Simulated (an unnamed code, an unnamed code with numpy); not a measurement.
# Carriers in BaTiO3, part 3 of 3

Aim: where do the bands of BaTiO3 have their extrema, how heavy are electrons and holes, and what Seebeck coefficient follows?

unnamed code; DFT PBEsol, scalar-relativistic, plane waves, PAW; PAW set soft_1.

So far, gap on the ground-state mesh (eV): step 2 (a first look on a coarse mesh) 1.79; step 3 (relaxing cell and atoms, k-mesh 6×6×6, smearing width 0.02 eV) 1.85; step 8 (k-mesh 6×6×6, smearing width 0.01 eV, other band count) 1.85.

The database entry behind the starting cell differs from later determinations by our own check (c/a about 0.6 % short), so it need not match the best structure at ambient conditions.

## 9. Transport from the interpolated bands (continued)

Rigid bands, constant relaxation time; rows that the mesh does not resolve are left out; y agrees with x. Transport, by row, the first 40 of 48 rows:

```tsv
T (K)	doping (cm^-3, + holes)	mu - E_VBM (eV)	S x (uV/K)	S z (uV/K)	sigma/tau x (1/(Ω m s))	sigma/tau z (1/(Ω m s))	kappa_e/tau x (W/(m K s))	kappa_e/tau z (W/(m K s))	S² sigma/tau x (W/(m K² s))	S² sigma/tau z (W/(m K² s))	R_H, B along z (cm³/C)	Lorenz number (1e-8 V²/K²)	conductivity mass (m_e)	minority/majority carriers	mean S with tau ~ 1/DOS (uV/K)
300	-1.00e21	2.12	-30.8	-109.3	5.18e19	8.92e17	3.58e14	1.50e13	4.93e10	1.07e10	-0.00636	2.33	0.808	3.50e-37	-17.2
300	-3.00e20	1.977	-85.2	-38.2	1.81e19	4.82e17	1.16e14	2.86e12	1.32e11	7.03e8	-0.0208	2.13	0.691	3.10e-34	-53.9
300	-1.00e20	1.909	-146.2	-111.3	6.32e18	2.40e17	3.96e13	1.11e12	1.35e11	2.98e9	-0.0625	2.08	0.656	1.30e-32	-96.9
300	-3.00e19	1.861	-232.2	-206.5	1.94e18	8.12e16	1.16e13	3.46e11	1.04e11	3.46e9	-0.209	1.99	0.641	2.70e-31	-178.6
300	-1.00e19	1.827	-321	-298.4	6.50e17	2.78e16	3.82e12	1.16e11	6.70e10	2.48e9	-0.626	1.94	0.636	3.00e-30	-265.6
300	-3.00e18	1.794	-422.6	-401.2	1.96e17	8.42e15	1.14e12	3.49e10	3.50e10	1.36e9	-2.09	1.93	0.634	3.60e-29	-366.5
300	-1.00e18	1.765	-516.6	-495.5	6.53e16	2.81e15	3.79e11	1.16e10	1.74e10	6.91e8	-6.26	1.92	0.634	3.30e-28	-460.3
300	-1.00e17	1.705	-714.8	-693.8	6.53e15	2.82e14	3.79e10	1.16e9	3.34e9	1.36e8	-62.6	1.92	0.633	3.30e-26	-658.3
300	1.00e17	0.1885	842.5	767.1	2.67e15	3.31e13	1.31e10	2.64e8	1.90e9	19500000	64	1.64	1.57	3.30e-26	798
300	1.00e18	0.129	644.1	568.8	2.67e16	3.30e14	1.31e11	2.64e9	1.11e10	1.07e8	6.4	1.64	1.57	3.30e-28	599.7
300	3.00e18	0.1005	549.6	474.3	8.02e16	9.85e14	3.93e11	7.94e9	2.42e10	2.22e8	2.13	1.64	1.57	3.70e-29	505.4
300	1.00e19	0.0689	446.2	371.2	2.67e17	3.23e15	1.31e12	2.67e10	5.31e10	4.45e8	0.64	1.64	1.57	3.30e-30	402.6
300	3.00e19	0.0394	352.5	278.5	7.98e17	9.25e15	3.92e12	8.20e10	9.92e10	7.17e8	0.213	1.65	1.58	3.50e-31	310.9
300	1.00e20	0.0045	251.9	183.4	2.63e18	2.62e16	1.31e13	2.97e11	1.67e11	8.83e8	0.064	1.67	1.6	2.70e-32	216.4
300	3.00e20	-0.0345	164	134.9	7.70e18	5.20e16	3.96e13	1.10e12	2.07e11	9.47e8	0.0213	1.73	1.64	2.00e-33	141.9
300	1.00e21	-0.1048	75.8	380	2.41e19	1.37e17	1.44e14	4.01e12	1.38e11	1.98e10	0.00631	2.02	1.75	3.90e-35	63.9
600	-1.00e21	2.108	-66.2	-302.8	4.87e19	2.63e18	6.24e14	6.99e13	2.14e11	2.41e11	-0.00661	2.2	0.845	8.40e-19	-29.2
600	-3.00e20	1.957	-141.2	-210.6	1.71e19	4.97e17	1.88e14	2.06e13	3.41e11	2.20e10	-0.0212	1.91	0.73	5.20e-17	-102
600	-1.00e20	1.871	-223.5	-238.1	5.95e18	1.91e17	6.33e13	5.71e12	2.97e11	1.08e10	-0.0632	1.82	0.699	8.30e-16	-173.3
600	-3.00e19	1.797	-321.6	-323.8	1.81e18	6.16e16	1.90e13	1.57e12	1.88e11	6.45e9	-0.21	1.79	0.688	1.10e-14	-267.1
600	-1.00e19	1.737	-414.5	-413.8	6.07e17	2.10e16	6.35e12	5.09e11	1.04e11	3.59e9	-0.631	1.78	0.684	1.10e-13	-358.7
600	-3.00e18	1.674	-517.6	-516	1.82e17	6.34e15	1.91e12	1.51e11	4.89e10	1.69e9	-2.1	1.78	0.683	1.20e-12	-461.4
600	-1.00e18	1.617	-612.1	-610.2	6.09e16	2.12e15	6.35e11	5.02e10	2.28e10	7.88e8	-6.31	1.78	0.683	1.10e-11	-555.7
600	-1.00e17	1.498	-810.4	-808.5	6.09e15	2.12e14	6.35e10	5.02e9	4.00e9	1.38e8	-63.1	1.78	0.683	1.10e-9	-754
600	1.00e17	0.4322	918.6	1214	2.40e15	7.80e13	2.31e10	2.11e9	2.03e9	1.15e8	64.1	1.65	1.73	1.10e-9	883.7
600	1.00e18	0.3131	720.1	1016	2.40e16	7.81e14	2.31e11	2.11e10	1.25e10	8.06e8	6.41	1.65	1.73	1.10e-11	685.3
600	3.00e18	0.2562	625.5	921.3	7.20e16	2.34e15	6.94e11	6.32e10	2.82e10	1.99e9	2.14	1.65	1.73	1.20e-12	590.6
600	1.00e19	0.1937	521.8	818.1	2.40e17	7.84e15	2.32e12	2.10e11	6.53e10	5.25e9	0.641	1.65	1.73	1.10e-13	487.1
600	3.00e19	0.1361	427.4	724.8	7.18e17	2.38e16	6.96e12	6.21e11	1.31e11	1.25e10	0.214	1.66	1.74	1.20e-14	392.9
600	1.00e20	0.0709	324.5	625.3	2.38e18	8.20e16	2.34e13	1.99e12	2.51e11	3.21e10	0.064	1.68	1.75	1.00e-15	290.7
600	3.00e20	0.0057	232.3	537	7.01e18	2.76e17	7.19e13	5.45e12	3.78e11	7.95e10	0.0213	1.74	1.77	9.80e-17	199.4
600	1.00e21	-0.0859	138.6	417.4	2.19e19	1.48e18	2.58e14	1.82e13	4.21e11	2.58e11	0.00633	1.96	1.87	5.00e-18	101.1
900	-1.00e21	2.082	-103.9	-326.9	4.43e19	5.52e18	8.23e14	1.23e14	4.78e11	5.89e11	-0.00699	2.09	0.898	1.80e-12	-50.2
900	-3.00e20	1.921	-184.3	-403.8	1.56e19	9.63e17	2.49e14	4.37e13	5.29e11	1.57e11	-0.0221	1.87	0.789	4.70e-11	-135.5
900	-1.00e20	1.813	-271.7	-463	5.42e18	2.90e17	8.28e13	1.58e13	4.01e11	6.21e10	-0.0655	1.81	0.759	5.70e-10	-219.4
900	-3.00e19	1.712	-372.6	-550.7	1.65e18	8.48e16	2.48e13	4.85e12	2.29e11	2.57e10	-0.218	1.79	0.748	7.10e-9	-318.5
900	-1.00e19	1.624	-466.5	-640.5	5.53e17	2.81e16	8.28e12	1.63e12	1.20e11	1.15e10	-0.652	1.78	0.745	6.60e-8	-411.8
900	-3.00e18	1.53	-569.9	-742.5	1.66e17	8.42e15	2.48e12	4.89e11	5.40e10	4.64e9	-2.17	1.78	0.744	7.40e-7	-515
900	-1.00e18	1.444	-664.5	-836.7	5.54e16	2.81e15	8.29e11	1.63e11	2.45e10	1.96e9	-6.52	1.78	0.744	6.70e-6	-609.5
900	-1.00e17	1.266	-862.2	-1033	5.55e15	2.81e14	9.06e10	1.75e10	4.13e9	3.00e8	-65.1	1.94	0.743	6.70e-4	-807.7
```

Mean of the diagonal. Table of Seebeck coefficient by p-type doping:

```tsv
p-type doping (cm^-3)	300 K (μV/K)	600 K (μV/K)	900 K (μV/K)
1.0e17	817	1017	1048
1.0e18	619	819	853
3.0e18	524	724	759
1.0e19	421	621	655
3.0e19	328	526	560
1.0e20	229	425	457
3.0e20	154	334	362
1.0e21	177	232	259
```

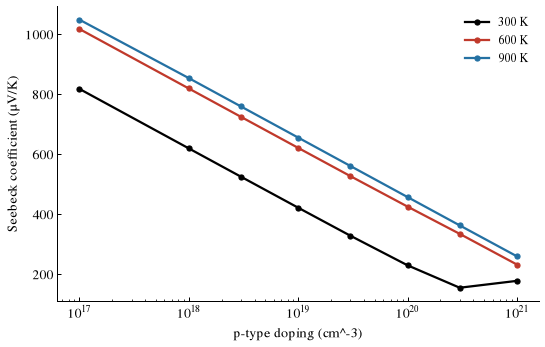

Seebeck coefficient against p-type doping.

The density of states by energy, zero at the valence-band maximum; read off at these points:

```tsv
energy (eV)	density of states (states/eV/cell)
-1.50	2.70
-1.00	7.41
-0.70	6.21
-0.50	3.90
0.00	0.064
0.50	0
1.00	0
1.50	0
2.00	0.295
2.50	1.63
3.00	2.27
```

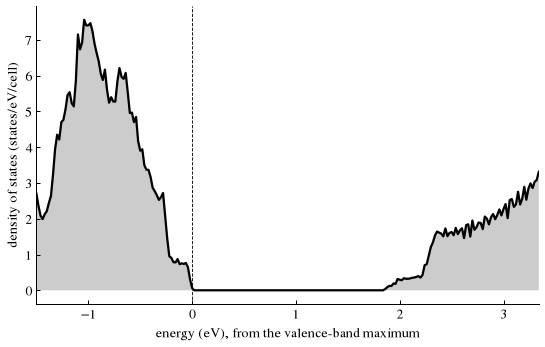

Density of states, plotted against energy.

Settings: bands on 12×12×12 points, 1272 star functions (5 a point), sums on 70×70×70; no shift of the gap.

The thermal density-of-states mass of electrons, 1.1 mₑ, agrees with 1.1 mₑ from the curvature and the valley count.

## 10. What came out

* gap: 1.853 eV, indirect
* valence-band maximum: A
* conduction-band minimum: Γ
* electron masses (mₑ): 0.404, 0.404, 7.65
* hole masses (mₑ): 0.804, 0.804, 22.4
* Seebeck coefficient at 300 K, n-type 1e19 cm⁻³ (x, y, z): -321, -321, -298 µV/K
* Seebeck coefficient at 300 K, p-type 1e19 cm⁻³ (x, y, z): 446, 446, 371 µV/K

In words: BaTiO3 has an indirect gap of 1.85 eV at this level, from A to Γ, with conductivity masses of 0.59 mₑ (from the curvature) for electrons and 1.2 mₑ for holes. The conduction valley is strongly anisotropic: its heaviest mass is 19 times its lightest. At 1e20 cm⁻³ and 300 K the power factor over τ is larger for holes, by a factor of 1.2; equal relaxation times are assumed, which favours heavy bands. Between 1e17 and 1e18 cm⁻³ the Seebeck coefficient of holes falls by 198 µV/K, the (k/e) ln 10 = 198 µV/K a decade of a non-degenerate gas. Semilocal functionals usually give gaps that are too small, and light masses that are too light along with them. Spin–orbit coupling is left out, which can shift and split bands of the heavier elements. A zone-centre mode is imaginary: this structure is unstable and would distort. The PAW files were made for PBE, whichever functional acts on the valence electrons.

Measured cost of this study's runs, whether or not they are used above (unnamed code, PBEsol, BaTiO3, 5 atoms, cutoff 600 eV), all on 4 threads of Arm Neoverse V2, shared host:

| run | k-mesh | dense mesh | runs | wall time |
| --- | --- | --- | --- | --- |
| SCF | 4×4×4 | – | 1 | 1.3 s |
| cell relaxation | 6×6×6 | – | 2 | 13 to 21 s each |
| SCF, dense-mesh levels and bands, from a saved state | 6×6×6 | 12×12×12 | 1 | 17 s |
| SCF and states at listed k-points, from a saved state | 6×6×6 | – | 3 | 4.3 to 13 s each |

Each time is that of one step. Some steps read the files of earlier runs, which need not all be listed here.

[Launcher and loader lines and one remark on files are left out of these logs.]

[Logs are printed without paths, hosts, clocks, repeated set-up lines and the standing remarks that a program may print on its own settings, such as how far it seeks lower states.]

[Hosts, paths, dates, database ids (printed as entryN), source tags and the programs' standing remarks are cut or masked in the printed files.]
